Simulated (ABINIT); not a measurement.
# A GW chain in ABINIT: AlN (P6_3/mmc), part 3 of 3

Aim: the G0W0 gap of AlN (P6_3/mmc) on LDA, step by step.

ABINIT 10.8.3; LDA and many-body steps on it, plane waves. Known limits of the many-body steps: not at the basis limit; coarse k mesh.

So far. Step 4 (Empty states on the mesh, 3×3×2 mesh, 38 bands): On this mesh the gap is 3.298 eV. Step 5 (Screening, 3×3×2 mesh, 34 bands, screening to 106.1 eV): Local fields lower ε∞ by 8 %. On a Γ-centred mesh this coarse the value itself is usually too large, while a short band sum pulls it down.

## 6. Self-energy, 3×3×2 mesh, 34 bands, screening to 106.1 eV

The self-energy is evaluated for the states that the input lists, and the levels follow from it, in one-shot runs by the linearised quasiparticle equation.

This step: G0W0 on LDA, plane waves, norm-conserving pseudopotentials.

The input, run.abi:

```
acell 3*1.0 Angstrom
rprim 
  3.312115741816 -0.000000000004 0.000000000000
  -1.656057870905 2.868376372688 0.000000000000
  0.000000000000 0.000000000000 4.187563000000
ntypat 2
znucl 13 7
natom 4
typat 1 1 2 2
xred 
  0.333333333333 0.666666666667 0.750000000000
  0.666666666667 0.333333333333 0.250000000000
  0.333333333333 0.666666666667 0.250000000000
  0.666666666667 0.333333333333 0.750000000000
pp_dirpath "pseudos"
pseudos "Al.upf, N.upf"
ecut 36
ngkpt 3 3 2
nshiftk 1
shiftk 0 0 0
kptopt 1
chksymbreak 0
istwfk *1
occopt 1
irdwfk 1
optdriver 4
nband 34
gwcalctyp 0
ecutsigx 36
symsigma 1
nkptgw 1
kptgw 
  0.0000000000 0.0000000000 0.0000000000
bdgw 
  6 10
ecuteps 3.9
irdscr 1
ppmodel 1
indata_prefix "in"
outdata_prefix "out"
tmpdata_prefix "tmp"
```

The run is started by

```
OMP_NUM_THREADS=1 mpirun -n 4 abinit run.abi > log
```

Numbers of over 12 decimals in the logs are rounded to 6 here.

The program printed:

```text
.Version 10.8.3 of ABINIT. v10.8.2 released Aug 2026.

 Symmetries : space group P6_3/m m c (#194); Bravais hP (primitive hexag.)
[... echo of the input left out ...]
== DATASET  1 ==================================================================
-   mpi_nproc: 4, omp_nthreads: 1 (-1 if OMP is not activated)

--- !DatasetInfo
iteration_state: {dtset: 1, }
dimensions: {natom: 4, nkpt: 6, mband: 34, nsppol: 1, nspinor: 1, nspden: 1, mpw: 2794, }
cutoff_energies: {ecut:  36.0, pawecutdg:  -1.0, }
electrons: {nelect:   1.60000000E+01, charge:   0.00000000E+00, occopt:   1.00000000E+00, tsmear:   1.00000000E-02, }

 SIGMA: Calculation of the GW corrections

 Based on a program developped by R.W. Godby, V. Olevano, G. Onida, and L. Reining.
 Incorporated in ABINIT by V. Olevano, G.-M. Rignanese, and M. Torrent.
.Using double precision arithmetic ; gwpc =  8

[... cell and pseudopotentials left out ...]
--------------------------------------------------------------------------------

 ==== K-mesh for the wavefunctions ====
 Number of points in the irreducible wedge :     6
[... list of points left out ...]
 Together with 24 symmetry operations and time-reversal symmetry
 yields    18 points in the full Brillouin Zone.

 ==== Q-mesh for screening function ====
 Number of points in the irreducible wedge :     6
[... list of points left out ...]
 Together with 24 symmetry operations and time-reversal symmetry
 yields    18 points in the full Brillouin Zone.

 vcoul_init : cutoff-mode = AUXILIARY_FUNCTION
 q-points for optical limit:   1
     1)      0.000010    0.000020    0.000030
 setmesh: FFT mesh size selected  =    36x   36x   48
          total number of points  =        62208

 Number of electrons calculated from density =   16.0000; Expected =   16.0000
 average of density, n =  0.059596
 r_s =    1.5882
 omega_plasma =   23.5486 [eV]

 === KS Band Gaps ===
  >>>> For spin  1
   Minimum direct gap =   3.2978 [eV], located at k-point      :   0.0000  0.0000  0.0000
   Fundamental gap    =   3.2978 [eV], Top of valence bands at :   0.0000  0.0000  0.0000
                                       Bottom of conduction at :   0.0000  0.0000  0.0000
 SIGMA fundamental parameters:
 PLASMON POLE MODEL  1
 number of plane-waves for SigmaX                 2763
 number of plane-waves for SigmaC and W             97
 number of plane-waves for wavefunctions          2763
 number of bands                                    34
 number of independent spin polarizations            1
 number of spinorial components                      1
 number of k-points in IBZ                           6
 number of q-points in IBZ                           6
 number of symmetry operations                      24
 number of k-points in BZ                           18
 number of q-points in BZ                           18
 number of frequencies for dSigma/dE                 9
 frequency step for dSigma/dE [eV]                0.25
 number of omega for Sigma on real axis              0
 max omega for Sigma on real axis  [eV]           0.00
 zcut for avoiding poles [eV]                     0.10

 EPSILON^-1 parameters (SCR file):
 dimension of the eps^-1 matrix on file             97
 dimension of the eps^-1 matrix used                97
 number of plane-waves for wavefunctions          2763
 number of bands                                    34
 number of q-points in IBZ                           6
 number of frequencies                               2
 number of real frequencies                          1
 number of imag frequencies                          1

 matrix elements of self-energy operator (all in [eV])

 Perturbative Calculation

--- !SelfEnergy_ee
iteration_state: {dtset: 1, }
kpoint     : [   0.000,    0.000,    0.000, ]
spin       : 1
KS_gap     :    3.298
QP_gap     :    4.401
Delta_QP_KS:    1.103
data: !SigmaeeData |
     Band     E0 <VxcDFT>   SigX SigC(E0)      Z dSigC/dE  Sig(E)    E-E0       E
        6   5.877 -16.550 -20.610   3.847   0.796  -0.256 -16.719  -0.170   5.707
        7   5.877 -16.550 -20.610   3.847   0.796  -0.256 -16.719  -0.170   5.707
        8   7.479 -17.371 -20.916   3.673   0.800  -0.250 -17.268   0.103   7.582
        9  10.777 -12.544  -7.617  -3.461   0.823  -0.216 -11.338   1.206  11.982
       10  11.740 -10.531  -5.315  -3.695   0.834  -0.199  -9.262   1.269  13.008

== END DATASET(S) ==============================================================
================================================================================

 -outvars: echo values of variables after computation  --------
           etotal      0.0000000000E+00
            nband          34
             nkpt           6
          spgroup         194
 [... the other variables as echoed above ...]

 Calculation completed.
```

The job ended after 2.5 s (4 MPI ranks of Arm Neoverse V1, shared host; peak memory 0.11 GiB).

Numbers from this step:

```
G0W0 gap on the points computed              : 4.400 eV
starting gap on the mesh                     : 3.298 eV
k of the valence top                         : 0, 0, 0
k of the conduction bottom                   : 0, 0, 0
Z at the valence top                         : 0.8
Z at the conduction bottom                   : 0.823
least direct G0W0 gap on the computed points : 4.400 eV
```

The gap on the mesh goes from 3.30 eV to 4.40 eV, a correction of +1.10 eV.

Limits: finite bands, cutoff and mesh; coarse k mesh. v1 is the top filled band, c1 the lowest empty one. The levels before and after the correction (eV, zero at the valence-band top of each column):

```tsv
	conduction bottom	valence top
Kohn-Sham	3.30	0.00
G0W0	4.40	0.00
```

```tsv
	level	energy (eV)
Kohn-Sham	Γ v3-v2	-1.602
Kohn-Sham	Γ v1	0.000
Kohn-Sham	Γ c1	3.298
Kohn-Sham	Γ c2	4.261
G0W0	Γ v3-v2	-1.875
G0W0	Γ v1	0.000
G0W0	Γ c1	4.400
G0W0	Γ c2	5.426
```

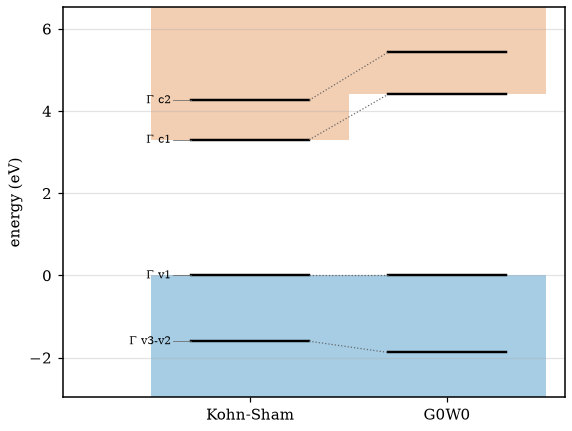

Levels before and after the correction. Shaded: valence and conduction bands.

## 7. Where the time went

Times are wall times on 4 MPI ranks of Arm Neoverse V1, shared host, good to a factor of about two.

```tsv
step	time	share	memory (GiB)
ground state	11 s	27 %	0.3
bands along the symmetry lines	17 s	42 %	0.3
empty states on the mesh	6.3 s	16 %	0.25
screening	3.7 s	9 %	0.4
self-energy	2.5 s	6 %	0.11
```

## 8. Outcome

| Property | Result |
| --- | --- |
| LDA gap | 3.30 eV, direct |
| G0W0 gap on the mesh | 4.40 eV |
| GW settings | 3×3×2 mesh, 34 bands, screening to 106.1 eV, Godby-Needs plasmon pole |
| known limits | not at the basis limit; coarse k mesh |

In words: G0W0 moves the gap on the mesh from 3.30 eV to 4.40 eV (+1.10 eV), with Z of 0.80 and 0.82 at the edges. Local fields lower the RPA ε∞ on this mesh from 5.27 to 4.83; a Γ-centred mesh this coarse tends to raise both, most where the direct gap is narrow, while a short band sum lowers them. Only 1 of the mesh's irreducible points was corrected, so a valley elsewhere could overtake. The dearest step here is «bands along the symmetry lines». Bands and cutoff are finite, so the gap is not at the basis limit. The miss can reach some tenths of an eV and take either sign; the mesh is an error of its own. In the G0W0 run levels were corrected at 1 k point alone, so a gap called «on the mesh» is the least over those, and an edge elsewhere would be missed. The 3×3×2 mesh is coarse for this cell, which bears on the long-range parts of exchange and screening.

[Paths, hosts, dates, memory and timing lines, banners, echoed tables and standing remarks are left out of the program output.]

[Logs are printed without paths, hosts, clocks, repeated set-up lines and the standing remarks that a program may print on its own settings, such as how far it seeks lower states.]

[Runs of the session that timed out or met a known fault of the program may be left out.]

[Hosts, paths, dates, database ids (printed as entryN), source tags and the programs' standing remarks are cut or masked in the printed files.]

[G0W0 gaps are taken among the corrected bands and points alone; a level outside them can change the order at an edge.]

[Where the unnamed code stands beside ABINIT at settings called matched, ABINIT's density can come from a denser mesh and the files from another edition; pairs whose starting gaps differed by over 0.03 eV were left out, so agreement reads better than it is.]
